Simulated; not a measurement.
**AlN: second-harmonic generation and kin**

How strongly does AlN double the frequency of light? The cell comes from an older database entry, whose edges can differ from later determinations, mostly by under a per cent.

Program: an electronic-structure code. Level of theory: DFT, PBE, plane-wave PAW, default files, scalar-relativistic, independent-particle optical response without local fields. Results are calculated unless marked as measured.

The database entry behind the starting cell differs from later determinations by our own check (inner coordinate u about 0.002 short), so it need not match the best structure at ambient conditions.

## (1) Starting point

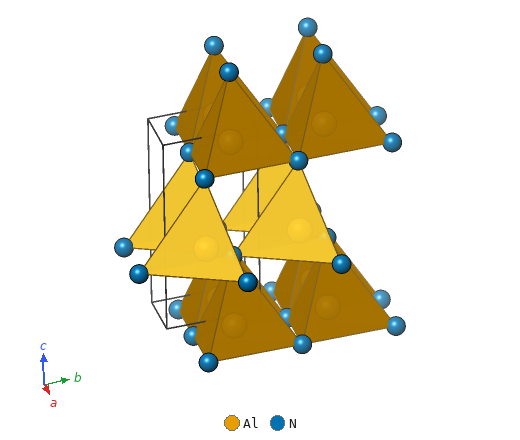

The cell as given, slightly off an axis (aluminium orange, nitrogen blue). 2×2×1 cells are drawn. Some periodic images of atoms are drawn too.

## (2) Ground state and bands

The self-consistent density comes first; it also tells whether there is a gap, which decides the occupations and the need for a Drude term.

This step: DFT, PBE, plane-wave PAW, default files, scalar-relativistic, ground state.

Contents of input.yaml:

```yaml
crystal:
  lattice:
    - [3.113, 0.0, 0.0]
    - [-1.5565, 2.695937082, 0.0]
    - [0.0, 0.0, 4.981]
  atoms:
    - { symbol: Al, position: [0.6666666667, 0.3333333333, 0.5] }
    - { symbol: Al, position: [0.3333333333, 0.6666666667, 0.0] }
    - { symbol: "N", position: [0.6666666667, 0.3333333333, 0.88] }
    - { symbol: "N", position: [0.3333333333, 0.6666666667, 0.38] }
kpoints:
  mp_grid: { grid: [8, 8, 5] }
  band_path:
    path:
      - [[0.0, 0.0, 0.0], [0.5, 0.0, 0.0], [0.33333333, 0.33333333, 0.0], [0.0, 0.0, 0.0], [0.0, 0.0, 0.5], [0.5, 0.0, 0.5], [0.33333333, 0.33333333, 0.5], [0.0, 0.0, 0.5]]
      - [[0.5, 0.0, 0.5], [0.5, 0.0, 0.0]]
      - [[0.33333333, 0.33333333, 0.0], [0.33333333, 0.33333333, 0.5]]
    npoints: 6
scf:
  occupations: { method: fermi_dirac, width: 0.05 }
  n_extra_bands: 8
hamiltonian:
  xc: pbe
  pseudopotentials: { kind: paw }
output:
  forces: true
  stress: true
  populations: true
  write_bands: true
  write_density: true
  write_potential: true
  elf: true
  volumetric_format: npy
```

Command:

```console
$ dft run input.yaml --threads 4 --pin off --max-ram 8192MiB --backend cpu --events-out ev --progress --plain --runs-dir out
```

Numbers of over 12 decimals in the logs are rounded to 6 here.

Log:

```text
[...]
Crystal: 4 atoms, lattice volume = 41.803 Å³
Basis set: ecut = 420 eV, 809 PW (Γ), exchange–correlation on 48×48×72 points (8 copies of the dense FFT grid, shifted against one another)
Bands: 16, of which v1, the nominal top of the filled ones, is band 8 counted from 1 (7 counted from 0)
[...]
Space group: P63mc (ITA 186), of the structure as read, at distance tolerance 3.5e-5 Å
k-points: 30 of 320 (time reversal used)
[...]
preconditioner: auto → none  [insulator: Δε(μ)=4.209 eV  Ē_g=15.377 eV  σ=0.050 eV  W_gap=1.00  n_scr=2 (ndim 8)  ℏωp=23.0 eV  f_vac=0.000  D(μ)=0.00/eV (n_scr^D=0)  ε∞_Penn≈3.2]
[...]
SCF 1 converged in 6 iterations: F = -1848.497550 eV  dr2 = 9.11e-12
[...]
SCF converged after 6 iterations
Free energy (F): -1848.497550 eV
[...]
Fermi energy:    9.245801 eV
[...]
```

It took 1.2 s on 4 threads of Intel Xeon Platinum 8375C at 2.90GHz (Ice Lake), shared host; peak memory 0.43 GiB.

This step gave:

```
free energy                  : -1848.4975 eV
Fermi energy                 : 9.246 eV
gap by band count            : 4.213 eV
electrons                    : 16
symmetry operations          : 12
pressure                     : 3.722 GPa
gap on the k-mesh            : 4.213 eV
volume                       : 41.80 Å³
gap on the path              : 4.213 eV
least direct gap on the path : 4.213 eV
```

There is a gap, 4.21 eV on the path. The cell is left with a pressure of 3.7 GPa and forces up to 0.13 eV/Å, as it stands unrelaxed at this level.

## (3) Spectrum

The spectrum is a sum over vertical transitions between filled and empty bands at the fixed density, so many empty bands are needed.

This step: DFT, PBE, plane-wave PAW, default files, scalar-relativistic, independent-particle optical response without local fields.

input.yaml, the sections that differ from step 2:

```yaml
kpoints:
  mp_grid: { grid: [8, 8, 5] }
scf:
  occupations: { method: fixed }
output:
  optics:
    e_range: [0, 22]
    de: 0.05
    sigma: 0.2
    nscf_kmesh: { grid: [12, 12, 7] }
    bands: { spectra_wanted_up_to: 22 }
# crystal, hamiltonian: as in step 2
```

Log:

```text
[...]
Crystal: 4 atoms, lattice volume = 41.803 Å³
Basis set: ecut = 420 eV, 809 PW (Γ)
Bands: 12, of which v1, the nominal top of the filled ones, is band 8 counted from 1 (7 counted from 0)
Symmetry: 12 space group operations
[...]
k-points: 30 of 320 (time reversal used)
[...]
SCF iter   1: F=—  HF=-1848.497351 eV  |F-HF|=—  |Δ(HF+E_count)|=         —  Δρ=8.31e-4  dr2=1.41e-4  ethr=1.77e-3  ⟨swp⟩=5.0  Hψ=1993  notcnv=0  defer=53
[...]
SCF iter   7: F=-1848.497750 eV  HF=-1848.497750 eV  |F-HF|=4.55e-13  |Δ(HF+E_count)|=  2.61e-11  Δρ=5.41e-8  dr2=7.17e-13  ethr=1.00e-12  ⟨swp⟩=3.4  Hψ=1330  notcnv=0
SCF 1 converged in 7 iterations: F = -1848.497750 eV  dr2 = 7.17e-13
[...]
NSCF: frozen V_eff on 76 k-points
[...]
output.optics: what the bands over the 33 summed would add to eps1, eps2 and the energy-loss function is held between a lower and an upper bound (8 Lanczos steps). eps1, eps2 and their loss function (loss_summed_bands) are given on every row as the summed bands alone make them. Along an axis, on a row where the two bounds hold the loss function to about 1 % of the greater of itself and 0.5 % of |1/eps|, its cell (loss_completed) is given, with the completed eps1 and eps2 that it is formed of (a cell that is left empty reads nan in the table and null in the record). The two bounds hold it so along every axis on all 441 rows up to 22.000 eV. [rest of the remark cut]
SCF converged after 7 iterations
Free energy (F): -1848.497750 eV
[...]
Internal energy: -1848.497750 eV  (E = F + TS)
E sigma→0 (E₀):  -1848.497750 eV
Fermi energy:    7.119498 eV
[...]
--- Band table (eV; the first three rows and the last of 30) ---
  k-point 0: bands = [... 4 lower, 6.2906, 6.9399, 6.9399, 7.1195, 11.3324, 13.7884, 17.7301, 18.2932]
  k-point 1: bands = [... 4 lower, 6.3493, 6.3493, 6.8744, 6.8744, 12.0017, 13.8769, 17.4953, 18.2558]
  k-point 2: bands = [... 4 lower, 6.5062, 6.5062, 6.7067, 6.7067, 13.1399, 13.8473, 17.2791, 17.9078]
  k-point 29: bands = [... 4 lower, 3.3945, 3.9905, 6.0589, 6.3090, 13.6156, 14.4321, 15.5065, 15.7888]
```

Elapsed: 15 s, on 4 threads; peak memory 0.73 GiB.

Reading the cycles: dr2 is the Hartree energy of the density residual (eV), the measure of convergence; HF is the Harris–Foulkes estimate of the energy, which meets the free energy F at convergence.

This step gave:

```
electronic dielectric constant ε∞, mean over x, y and z (by symmetry where fewer were run) : 4.652
absorption onset, first axis (α over 10⁴ cm⁻¹, or the direct gap if that lies higher)      : 4.336 eV
main peak of Im epsilon, first axis                                                        : 7.939 eV
least direct gap on the mesh                                                               : 4.213 eV
bands summed                                                                               : 33
spectra valid up to                                                                        : 31.20 eV
program's estimate of the k-sum error in Im epsilon                                        : 0.06 %
electrons in the f-sum                                                                     : 12.62
```

The Im ε has structure finer than the step of the table below, so its rows give means over 1 eV, whole bins alone (the curve runs from 0 to 22 eV). Peaks (eV: height): E ∥ x or y 8.0: 9.49, 10.8: 6.81, 11.8: 5.77; E ∥ z 6.8: 9.90, 9.8: 7.10, 11.8: 7.19.

Im ε against photon energy; means over each step:

```
photon energy (eV)  E ∥ x or y  E ∥ z
                 3           0      0
                 4      0.0455  0.121
                 5       0.768  0.880
                 6        2.31   3.89
                 7        6.68   9.34
                 8        8.51   5.70
                 9        5.45   4.38
                10        4.43   6.14
                11        5.48   4.56
                12        5.50   5.93
                13        4.58   4.10
                14        2.95   2.50
                15        1.80   1.94
                16        1.20   1.20
                17       0.889  0.884
                18       0.480  0.465
                19       0.410  0.421
                20       0.324  0.391
                21       0.294  0.365
```

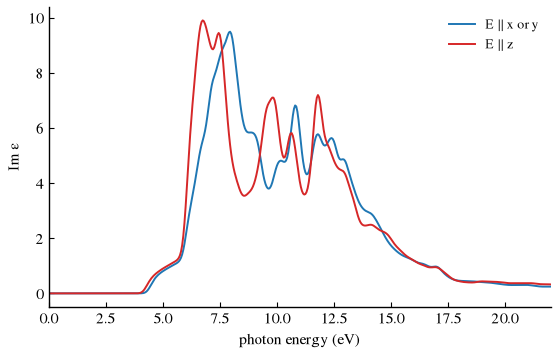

Im ε against photon energy.

## (4) Second-order susceptibility

Perturbation theory gives the static χ(2) as a third derivative of the energy, with local fields and without empty bands; it vanishes with a centre of inversion.

This step: DFT, PBE, plane-wave PAW, default files, scalar-relativistic, static second-order response by perturbation theory.

Edit input.yaml of step 3 so:

```diff
@@ -17,8 +17,3 @@
   pseudopotentials: { kind: paw }
-output:
-  optics:
-    e_range: [0, 22]
-    de: 0.05
-    sigma: 0.2
-    nscf_kmesh: { grid: [12, 12, 7] }
-    bands: { spectra_wanted_up_to: 22 }
+dielectric:
+  raman: true
```

Log:

```text
[...]
Crystal: 4 atoms, lattice volume = 41.803 Å³
Basis set: ecut = 420 eV, 809 PW (Γ), exchange–correlation on 48×48×72 points (8 copies of the dense FFT grid, shifted against one another)
Bands: 12, of which v1, the nominal top of the filled ones, is band 8 counted from 1 (7 counted from 0)
[...]
k-points: 93 of 320 (irreducible under 2 space group operations, time reversal used)
[...]
SCF 1 converged in 6 iterations: F = -1848.497550 eV  dr2 = 2.21e-11
[...]
DFPT response loops at Γ: preconditioner auto → none (the input reference at scf.mixing.eps_inf says where Resta's filter doesn't serve); β = 0.50; Broyden in place of MSR1
[...]
Bands: 9, of which v1, the nominal top of the filled ones, is band 8 counted from 1 (7 counted from 0)
k-points: 224 of 1568 (irreducible under 4 space group operations, time reversal used)
[...]
SCF 1 converged in 5 iterations: F = -1848.499690 eV  dr2 = 7.24e-12
[...]
SCF converged after 6 iterations
Free energy (F): -1848.497550 eV
[...]
Fermi energy:    7.119595 eV
[...]
ε∞ (high-frequency dielectric tensor):
[...]
solved inside a basis spanned on kpoints, on 14×14×8 k-points: ε∞ is read to err by 1.5e-2, Z* by 1.1e-2 e (field_mesh: kpoints solves on kpoints); Z* is corrected for what the basis lacks
[...]
```

The job ended after 1.7 min (4 threads; peak memory 1.7 GiB).

Numbers from this step:

- largest chi(2) component at low energy: 8.084 pm/V

Static second-order susceptibility; symmetry ties some of these components together. Chi2, by row:

```
component  χ(2) (pm/V)  d (pm/V)
      xxz         -0.1     -0.05
      yyz         -0.1     -0.05
      zzz        -8.08     -4.04
```

## (5) Summary of results

```yaml
gap_on_the_path: 4.21 eV
least_direct_gap_on_the_path: 4.21 eV
electronic_dielectric_constant_eps_infinity_mean_over_x_y_and_z_by_symmetry_where_fewer_were_run_independent_particles: 4.65
absorption_onset_first_axis_alpha_over_1e4_cm_minus1_or_the_direct_gap_if_that_lies_higher: 4.34 eV
main_peak_of_im_epsilon_first_axis: 7.94 eV
largest_chi_2_component_at_low_energy_second_order_susceptibility: 8.08 pm/V
```

**Reading.** The largest component at low energy is 8.08 pm/V. In the base spectrum excitons and phonon-assisted transitions are missing, and so are local fields; PBE gaps are as a rule too small, which pulls the onset down and ε∞ up. In the base run ε includes the program's bounded estimate of what the bands above those summed add.

[Logs are printed without paths, hosts, clocks, repeated set-up lines and the standing remarks that a program may print on its own settings, such as how far it seeks lower states.]

[Hosts, paths, dates, database ids (printed as entryN), source tags and the programs' standing remarks are cut or masked in the printed files.]
